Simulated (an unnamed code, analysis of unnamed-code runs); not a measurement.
# The vacancy V_O in MgO (Fm-3m) at charge +2

One charge state (+2) of a vacancy in MgO (Fm-3m), run in a cell of 54 host atoms with 1 O taken out.

Main program and level: unnamed code; plane-wave PAW DFT, PBEsol; relaxation and single points of a defect supercell at fixed charge in a uniform background.

## (1) Starting point

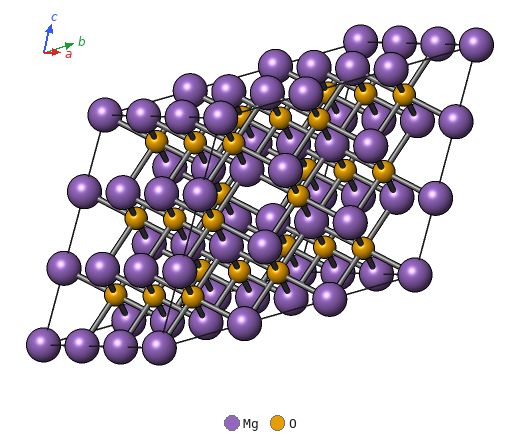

The cell as given, slightly off an axis (magnesium purple, oxygen orange). Bonds to atoms that aren't drawn are left out. Some periodic images of atoms are drawn too.

The cell holds 53 atoms: 27 Mg and 26 O. Cell: a = 8.941 Å, b = 8.941 Å, c = 8.941 Å, α = 60.0°, β = 60.0°, γ = 60.0°. It derives from MgO (space group Fm-3m). Nearest the centre at fractional (0.500, 0.500, 0.500): Mg28 at 2.11 Å, Mg32 at 2.11 Å, Mg44 at 2.11 Å, Mg34 at 2.11 Å, Mg50 at 2.11 Å, Mg46 at 2.11 Å, O12 at 2.98 Å, O16 at 2.98 Å. The cell carries charge +2.

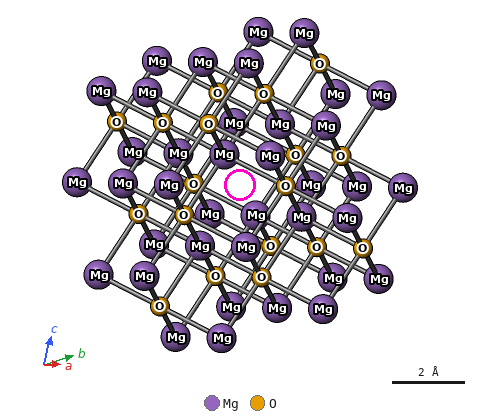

The atoms within 5 Å of the centre. A ring marks the centre wherever it is empty.

Structure file:

```xyz
53
Lattice="0.0000 6.3223 6.3223 6.3223 0.0000 6.3223 6.3223 6.3223 0.0000" Properties=species:S:1:pos:R:3 pbc="T T T"
Mg    0.0000    0.0000    0.0000
O     2.1074    2.1074    2.1074
Mg    2.1074    2.1074    0.0000
O     4.2149    4.2149    2.1074
Mg    4.2149    4.2149    0.0000
O     6.3223    6.3223    2.1074
Mg    2.1074    0.0000    2.1074
O     4.2149    2.1074    4.2149
Mg    4.2149    2.1074    2.1074
O     6.3223    4.2149    4.2149
Mg    6.3223    4.2149    2.1074
O     8.4297    6.3223    4.2149
Mg    4.2149    0.0000    4.2149
O     6.3223    2.1074    6.3223
Mg    6.3223    2.1074    4.2149
O     8.4297    4.2149    6.3223
Mg    8.4297    4.2149    4.2149
O    10.5372    6.3223    6.3223
Mg    0.0000    2.1074    2.1074
O     2.1074    4.2149    4.2149
Mg    2.1074    4.2149    2.1074
O     4.2149    6.3223    4.2149
Mg    4.2149    6.3223    2.1074
O     6.3223    8.4297    4.2149
Mg    2.1074    2.1074    4.2149
O     4.2149    4.2149    6.3223
Mg    4.2149    4.2149    4.2149
Mg    6.3223    6.3223    4.2149
O     8.4297    8.4297    6.3223
Mg    4.2149    2.1074    6.3223
O     6.3223    4.2149    8.4297
Mg    6.3223    4.2149    6.3223
O     8.4297    6.3223    8.4297
Mg    8.4297    6.3223    6.3223
O    10.5372    8.4297    8.4297
Mg    0.0000    4.2149    4.2149
O     2.1074    6.3223    6.3223
Mg    2.1074    6.3223    4.2149
O     4.2149    8.4297    6.3223
Mg    4.2149    8.4297    4.2149
O     6.3223   10.5372    6.3223
Mg    2.1074    4.2149    6.3223
O     4.2149    6.3223    8.4297
Mg    4.2149    6.3223    6.3223
O     6.3223    8.4297    8.4297
Mg    6.3223    8.4297    6.3223
O     8.4297   10.5372    8.4297
Mg    4.2149    4.2149    8.4297
O     6.3223    6.3223   10.5372
Mg    6.3223    6.3223    8.4297
O     8.4297    8.4297   10.5372
Mg    8.4297    8.4297    8.4297
O    10.5372   10.5372   10.5372
```

Known beforehand: the electronic dielectric constant, 3.24, and the static one, 10.37, from a response run on this crystal (DFPT, PBEsol) at that run's own cell.

The cell's shortest repeat is 8.9 Å.

## (2) Geometry, PBEsol

Random displacements of about 0.05 Å break the site symmetry at the start, so that the relaxation can reach a distorted minimum if there is one. Forces are taken at the zone centre alone. The cell holds 2 electrons fewer than the neutral one, with a uniform background that keeps it neutral on the whole.

Input file qp2.relax_smeared/input.yaml:

```yaml
crystal:
  lattice:
    - [0.0, 2.10743285, 2.10743285]
    - [2.10743285, 0.0, 2.10743285]
    - [2.10743285, 2.10743285, 0.0]
  atoms:
    - { symbol: Mg, position: [0.0, 0.0, 0.0] }
    - { symbol: O, position: [0.5, 0.5, 0.5] }
  supercell: [3, 3, 3]
  defects: [{ vacancy: 27 }]
total_charge: 2
basis:
  ecutwfc: 420
  xc_grid: 2
hamiltonian:
  xc: pbesol
  pseudopotentials: { kind: paw, paw: { folder: soft_1 }, xc_functional: pbe }
kpoints:
  mp_grid: { grid: [1, 1, 1] }
scf:
  occupations: { method: fermi_dirac, width: 0.01 }
  max_iter: 100
output:
  forces: true
  charged_corrections: { epsilon: 3.24, static_epsilon: 10.37 }
relax:
  f_tol: 0.01
  max_steps: 80
  random_displacement: { amplitude: 0.05, seed: 4054 }
checkpoint:
  write: "../qp2.relax_smeared.run"
  compress: false
  write_wavefunctions: true
  write_every: 100000
```

Command:

```console
$ dft run input.yaml --threads 4 --pin off --max-ram 11304MiB --backend cpu --events-out ev --progress --plain --runs-dir out
```

Numbers of over 12 decimals in the logs are rounded to 6 here.

What it wrote:

```text
[... repeated set-up lines and file paths are left out, and long positions are rounded to six places ...]
Engine: dft, aarch64-unknown-linux-gnu
Pseudopotentials: kind: paw
Pseudopotential: Mg, paw, valence charge 10, recommended cutoff 420 eV (normal), soft_1/Mg.paw
Pseudopotential: O, paw, valence charge 6, recommended cutoff 420 eV (normal), soft_1/O.paw
Functional definition: PBEsol
  exchange = pbesol_x
  correlation = pbesol_c
Crystal: 53 atoms, lattice volume = 505.423 Å³
Basis set: ecut = 420 eV, 9841 PW (Γ), exchange–correlation on 120×120×120 points (8 copies of the dense FFT grid, shifted against one another)
Bands: 265, of which v1, the nominal top of the filled ones, is band 212 counted from 1 (211 counted from 0)
Symmetry: 1 space group operations
k-points: 1
Non-local potential: Mg, projectors of the file, l = 0: 3, l = 1: 2, l = 2: 1
Non-local potential: O, projectors of the file, l = 0: 2, l = 1: 2, l = 2: 1
PAW form: soft (Blöchl's): semilocal exchange-correlation on the pseudo side does not see the compensation charge
PAW frozen core: Mg, regenerated for the run's functional, and the local potential with it (the file was generated under x = pbe(κ = 0.804, μ = 0.219515), c = pbe(β = 0.066725))
PAW frozen core: O, regenerated for the run's functional, and the local potential with it (the file was generated under x = pbe(κ = 0.804, μ = 0.219515), c = pbe(β = 0.066725))
PAW one-centre angular grid: Mg, 110 points (default); XC on 64 Gauss nodes
PAW one-centre angular grid: O, 110 points (default); XC on 64 Gauss nodes
Initial density: superposition of atomic densities (chi_scale 0.1, normalization cell, long waves kept (reshape's long-wave potential 0.30 eV rms))
Initial wavefunctions: pseudopotential atomic-orbital guess
Functional: x = pbesol(κ = 0.804, μ = 0.123457), c = pbesol(β = 0.046)
SCF iter   1: F=—  HF=-66301.688661 eV  |F-HF|=—  |Δ(HF+E_count)|=         —  Δρ=8.07e-2  dr2=1.92e1  ethr=3.10e-3  ⟨swp⟩=6.0  Hψ=1116  notcnv=0
preconditioner: auto → Resta (q_TF=auto, 2.650 Å⁻¹)  ε∞=3.5  [insulator: Δε(μ)=1.110 eV  Ē_g=15.153 eV  σ=0.010 eV  W_gap=1.00  n_scr=168 (ndim 8)  ℏωp=23.8 eV  f_vac=0.000  D(μ)=0.00/eV (n_scr^D=0)  ε∞_Penn≈3.5]
SCF iter   2: F=—  HF=-66298.790958 eV  |F-HF|=—  |Δ(HF+E_count)|=    2.90e0  Δρ=4.05e-2  dr2=5.96e0  ethr=3.10e-3  ⟨swp⟩=2.0  Hψ=495  notcnv=0  defer=48
SCF iter   3: F=—  HF=-66298.891848 eV  |F-HF|=—  |Δ(HF+E_count)|=   1.01e-1  Δρ=1.33e-2  dr2=2.67e0  ethr=1.41e-3  ⟨swp⟩=3.0  Hψ=410  notcnv=0  defer=48
SCF iter   4: F=—  HF=-66298.973386 eV  |F-HF|=—  |Δ(HF+E_count)|=   8.15e-2  Δρ=6.52e-3  dr2=5.59e-1  ethr=6.29e-4  ⟨swp⟩=2.0  Hψ=309  notcnv=0  defer=48
SCF iter   5: F=—  HF=-66298.938468 eV  |F-HF|=—  |Δ(HF+E_count)|=   3.49e-2  Δρ=4.62e-3  dr2=3.29e-1  ethr=1.32e-4  ⟨swp⟩=2.0  Hψ=222  notcnv=0  defer=48
SCF iter   6: F=—  HF=-66298.905456 eV  |F-HF|=—  |Δ(HF+E_count)|=   3.30e-2  Δρ=3.14e-3  dr2=1.88e-1  ethr=7.75e-5  ⟨swp⟩=2.0  Hψ=222  notcnv=0  defer=48
SCF iter   7: F=—  HF=-66298.881905 eV  |F-HF|=—  |Δ(HF+E_count)|=   2.36e-2  Δρ=1.99e-3  dr2=7.42e-2  ethr=4.44e-5  ⟨swp⟩=2.0  Hψ=222  notcnv=0  defer=48
SCF iter   8: F=—  HF=-66298.890693 eV  |F-HF|=—  |Δ(HF+E_count)|=   8.79e-3  Δρ=8.10e-3  dr2=1.26e0  ethr=1.75e-5  ⟨swp⟩=3.0  Hψ=265  notcnv=0  defer=48  recentre
SCF iter   9: F=—  HF=-66298.881108 eV  |F-HF|=—  |Δ(HF+E_count)|=   9.59e-3  Δρ=1.88e-3  dr2=6.82e-2  ethr=1.75e-5  ⟨swp⟩=2.0  Hψ=309  notcnv=0  defer=48
SCF iter  10: F=—  HF=-66298.876907 eV  |F-HF|=—  |Δ(HF+E_count)|=   4.20e-3  Δρ=1.20e-3  dr2=2.73e-2  ethr=1.61e-5  ⟨swp⟩=2.0  Hψ=220  notcnv=0  defer=48
SCF iter  11: F=—  HF=-66298.876065 eV  |F-HF|=—  |Δ(HF+E_count)|=   8.42e-4  Δρ=8.98e-4  dr2=1.55e-2  ethr=6.43e-6  ⟨swp⟩=1.0  Hψ=217  notcnv=0  defer=48
SCF iter  12: F=—  HF=-66298.875382 eV  |F-HF|=—  |Δ(HF+E_count)|=   6.82e-4  Δρ=3.25e-4  dr2=2.01e-3  ethr=3.66e-6  ⟨swp⟩=1.0  Hψ=217  notcnv=0  defer=48
SCF iter  13: F=—  HF=-66298.874457 eV  |F-HF|=—  |Δ(HF+E_count)|=   9.26e-4  Δρ=1.52e-4  dr2=4.39e-4  ethr=4.73e-7  ⟨swp⟩=1.0  Hψ=217  notcnv=0  defer=48
SCF iter  14: F=—  HF=-66298.874444 eV  |F-HF|=—  |Δ(HF+E_count)|=   1.28e-5  Δρ=3.60e-5  dr2=2.28e-5  ethr=1.04e-7  ⟨swp⟩=1.0  Hψ=217  notcnv=0  defer=48
SCF iter  15: F=—  HF=-66298.874444 eV  |F-HF|=—  |Δ(HF+E_count)|=   3.99e-8  Δρ=3.40e-5  dr2=2.25e-5  ethr=5.38e-9  ⟨swp⟩=1.0  Hψ=217  notcnv=0  defer=48
SCF iter  16: F=-66298.874443 eV  HF=-66298.874443 eV  |F-HF|=4.82e-9  |Δ(HF+E_count)|=   8.06e-7  Δρ=1.12e-6  dr2=9.60e-9  ethr=5.90e-10  ⟨swp⟩=2.0  Hψ=664  notcnv=0
SCF 1 converged in 16 iterations: F = -66298.874443 eV  dr2 = 9.60e-9
  greatest PAW one-centre occupation: 1.000 electrons in one spin orbital (limit 2), on the Mg atom at site 26 (counted from 0), in its partial waves of l = 0
relax step   1: F+E_penalty+E_count = -66298.87444298 eV  Δ(F+E_penalty+E_count) = +0.000e0 eV  max|allowed force component| = 2.701e0 eV/Å  Δτ_max = 0.0000 Å  (16 SCF iters, dr2 threshold 2.50e-6 eV, accepted)
[... the SCF cycles and remarks between the steps are left out from here to the last step ...]
relax step   2: F+E_penalty+E_count = -66301.11947125 eV  Δ(F+E_penalty+E_count) = -2.245e0 eV  max|allowed force component| = 8.941e-1 eV/Å  Δτ_max = 0.1590 Å  (7 SCF iters, dr2 threshold 1.00e-4 eV, accepted)
relax step   3: F+E_penalty+E_count = -66301.58582863 eV  Δ(F+E_penalty+E_count) = -4.664e-1 eV  max|allowed force component| = 1.874e-1 eV/Å  Δτ_max = 0.0721 Å  (6 SCF iters, dr2 threshold 5.00e-5 eV, accepted)
relax step   4: F+E_penalty+E_count = -66301.59730483 eV  Δ(F+E_penalty+E_count) = -1.148e-2 eV  max|allowed force component| = 1.456e-2 eV/Å  Δτ_max = 0.0117 Å  (5 SCF iters, dr2 threshold 2.19e-6 eV, accepted)
SCF iter   1: F=—  HF=-66301.598484 eV  |F-HF|=—  |Δ(HF+E_count)|=         —  Δρ=1.44e-4  dr2=5.55e-5  ethr=1.27e-7  ⟨swp⟩=4.0  Hψ=543  notcnv=0  defer=44
SCF iter   2: F=—  HF=-66301.597417 eV  |F-HF|=—  |Δ(HF+E_count)|=   1.07e-3  Δρ=7.53e-5  dr2=1.52e-5  ethr=1.31e-8  ⟨swp⟩=2.0  Hψ=306  notcnv=0  defer=44
SCF iter   3: F=—  HF=-66301.597417 eV  |F-HF|=—  |Δ(HF+E_count)|=   7.68e-7  Δρ=2.90e-5  dr2=3.17e-6  ethr=3.57e-9  ⟨swp⟩=2.0  Hψ=404  notcnv=0  defer=44
SCF iter   4: F=-66301.597416 eV  HF=-66301.597416 eV  |F-HF|=9.28e-9  |Δ(HF+E_count)|=   5.51e-7  Δρ=5.31e-6  dr2=7.37e-8  ethr=2.36e-11  ⟨swp⟩=3.0  Hψ=1017  notcnv=0
SCF 5 converged in 4 iterations: F = -66301.597416 eV  dr2 = 7.37e-8
relax step   5: F+E_penalty+E_count = -66301.59741598 eV  Δ(F+E_penalty+E_count) = -1.112e-4 eV  max|allowed force component| = 8.503e-4 eV/Å  Δτ_max = 0.0015 Å  (4 SCF iters, accepted)
NSCF: frozen V_eff on 1 k-points
the band table was solved once a step of the walk had ended and its energy, with any forces and stress, was formed, with the checks that follow a solve (1019 applications of the Hamiltonian). They found nothing against the state; [...]
SCF converged after 4 iterations
Free energy (F): -66301.597416 eV
Harris-Foulkes:  -66301.597416 eV  (|F-HF|=9.28e-9)
Internal energy: -66301.597416 eV  (E = F + TS)
E sigma→0 (E₀):  -66301.597416 eV
Fermi energy:    8.913406 eV
--- Per-component energies (eV) ---
  E_band       = -7970.698963
  E_kinetic    = 6366.062066
  E_local      = -46499.300126  (includes V_loc(G=0)·N_el)
  E_nonlocal   = 6631.938232
  E_hartree    = 15556.161676
  E_xc         = -2592.814399
  E_vxc        = -3339.642238  (∫ρ·V_xc dr)
  E_paw        = -11894.907467  (= ΣΔE_a)
  E_vpaw       = -2242.093710  (= ΣTr[D̂ρ^β])
  E_aug_tail   = 0.018346  (compensation charges beyond the density's cutoff)
  E_ewald      = -33871.262513
  E_core_change = 2.506769  (= ΣΔE_core)
  E_smearing   = -0.000000  (= −TS)
  E_closure    = 0.000000  (closes the sum)
  E_deformation_potential = 36.093712  (in the stress; not in F)
  Σ components = -66301.597416   (vs F -66301.597416, Δ=0.00e0)
--- Forces (eV/Å), atoms counted from 1 ---
  atom   1  Mg     0.00028111    -0.00027923     0.00025609
  atom   2  O     -0.00030247     0.00010931    -0.00021792
  [... 9 atoms left out ...]
  atom  12  O      0.00022724    -0.00016296    -0.00021578
  [... 3 atoms left out ...]
  atom  16  O     -0.00037246     0.00021135     0.00029643
  [... 11 atoms left out ...]
  atom  28  Mg    -0.00004690    -0.00002703     0.00054050
  atom  29  O      0.00027020     0.00027558     0.00037018
  [... 1 atom left out ...]
  atom  31  O      0.00023783    -0.00028261     0.00030560
  atom  32  Mg     0.00010717    -0.00003218     0.00019867
  [... 1 atom left out ...]
  atom  34  Mg    -0.00004476     0.00013630    -0.00014570
  [... 9 atoms left out ...]
  atom  44  Mg     0.00078943     0.00024500    -0.00009145
  [... 1 atom left out ...]
  atom  46  Mg     0.00003354    -0.00081641     0.00014106
  [... 3 atoms left out ...]
  atom  50  Mg     0.00007766    -0.00012115    -0.00011398
  [... 3 atoms left out ...]
  max |Σ_I F_I| component: 6.20e-5 eV/Å
--- Charged-cell corrections in eV (Makov–Payne, q = +2.000 e, ε = 10.370) ---
  F (periodic)     = -66301.597416  (uncorrected; the corrections below are reported, never added to it)
  E_corr1          = +1.006988  (monopole, q²α_M/2εL)
  F Makov-Payne    = -66300.590428  (F + E_corr1; no measured alignment; for a localised charge, not one spread in a band: unchecked)
  no potential alignment in this run, which stands beside a crystal: run the host's input off dft write-host-input, and read the two finished runs by dft place-levels (neither reads a slab, a wire or a sheet, whose cell leaves a vacuum)
--- Band table (eV) ---
  k-point 0: bands = ["-64.2593", "-64.2583", "-64.2583", "-64.2583", [... 257 left out ...] "20.0782", "20.0782", "20.0782", "20.1925"]
--- Relaxed structure (5 steps of the walk, 5 accepted, 0 SCFs on fresh bases) ---
  F+E_penalty+E_count = -66301.59741598 eV   max|allowed force component| = 8.503e-4 eV/Å
  atoms:
    - { symbol: Mg, position: [-0.000101, -0.000163, -0.000188] }
    - { symbol: O, position: [0.166207, 0.166162, 0.166123] }
    [... 9 atoms left out ...]
    - { symbol: O, position: [0.173297, 0.499842, 0.826408] }
    [... 3 atoms left out ...]
    - { symbol: O, position: [0.173280, 0.826456, 0.499813] }
    [... 11 atoms left out ...]
    - { symbol: Mg, position: [0.318506, 0.318449, 0.681205] }
    - { symbol: O, position: [0.499894, 0.499841, 0.826409] }
    [... 1 atom left out ...]
    - { symbol: O, position: [0.499896, 0.826435, 0.173218] }
    - { symbol: Mg, position: [0.318506, 0.681227, 0.318425] }
    [... 1 atom left out ...]
    - { symbol: Mg, position: [0.318508, 0.681234, 0.681195] }
    [... 9 atoms left out ...]
    - { symbol: Mg, position: [0.681290, 0.318455, 0.318411] }
    [... 1 atom left out ...]
    - { symbol: Mg, position: [0.681288, 0.318442, 0.681206] }
    [... 3 atoms left out ...]
    - { symbol: Mg, position: [0.681288, 0.681228, 0.318422] }
    [... 3 atoms left out ...]
```

Elapsed: 16 s, on 4 threads of Arm Neoverse V1, shared host; peak memory 0.73 GiB.

Step by step:

```
step  energy less that of the first step (eV)  largest force component (eV/Å)
   1                                   0.0000                          2.7007
   2                                  -2.2450                          0.8941
   3                                  -2.7114                          0.1874
   4                                  -2.7229                          0.0146
   5                                  -2.7230                          0.0008
```

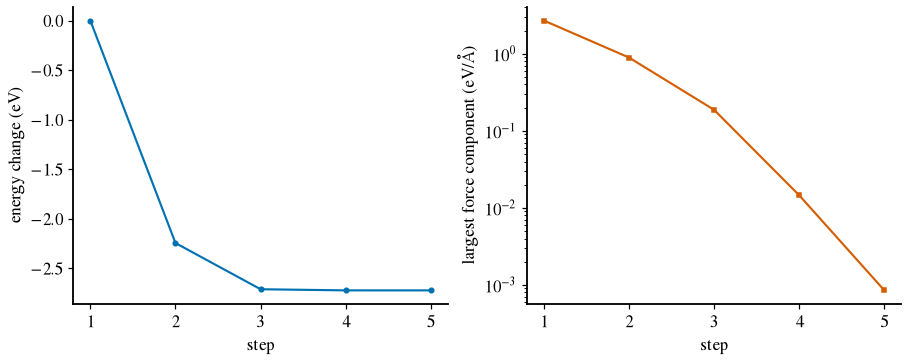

Energy and largest force along the relaxation.

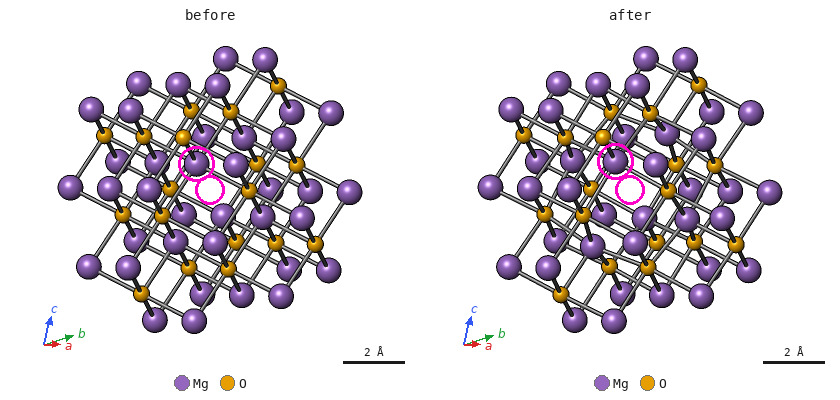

Before and after: the atoms that start within 5 Å of the centre. Mg46, which moves most, is ringed if it is among them. A ring with no atom in it marks the empty centre.

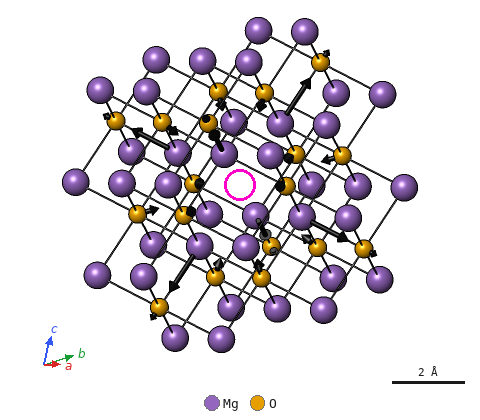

Displacements in the relaxation from the typed sites near the centre, exaggerated, the mean shift taken out; the longest in the cell stands for 0.19 Å. A ring marks the centre wherever it is empty.

The atoms that moved most (Å, from the sites as typed, ahead of the random displacement, the mean shift of all atoms taken out):

```
atom      dx      dy      dz  length
Mg46   0.000   0.186   0.000   0.186
Mg44  -0.186   0.000   0.000   0.186
Mg28   0.000   0.000  -0.186   0.186
Mg50   0.000   0.000   0.186   0.186
Mg34   0.186   0.000   0.000   0.186
Mg32   0.000  -0.186   0.000   0.186
 O22   0.043   0.000   0.043   0.060
 O31   0.000   0.043  -0.043   0.060
```

The largest force component ends at 0.0009 eV/Å, within the tolerance of 0.01 eV/Å. The energy fell by 2.72 eV, counted from the randomly displaced start.

Neighbours of the ideal centre at the end:

```
atom  distance (Å)
Mg34         2.291
Mg46         2.292
Mg50         2.292
Mg28         2.295
Mg32         2.295
Mg44         2.296
 O29         2.917
 O33         2.918
 O45         2.918
 O12         2.920
 O16         2.920
 O24         2.920
 O31         2.920
 O39         2.920
 O43         2.921
 O10         2.923
```

(Part 1 of 2 ends here.)

[Logs are printed without paths, hosts, clocks, repeated set-up lines and the standing remarks that a program may print on its own settings, such as how far it seeks lower states.]

[Hosts, paths, dates, database ids (printed as entryN), source tags and the programs' standing remarks are cut or masked in the printed files.]

[A defect's name tells the site on which it was built; relaxed atoms can leave that site.]

[For some hosts the program warned that the k-mesh of the response run may be too coarse for force constants and the static dielectric constant; such warnings are not shown here.]
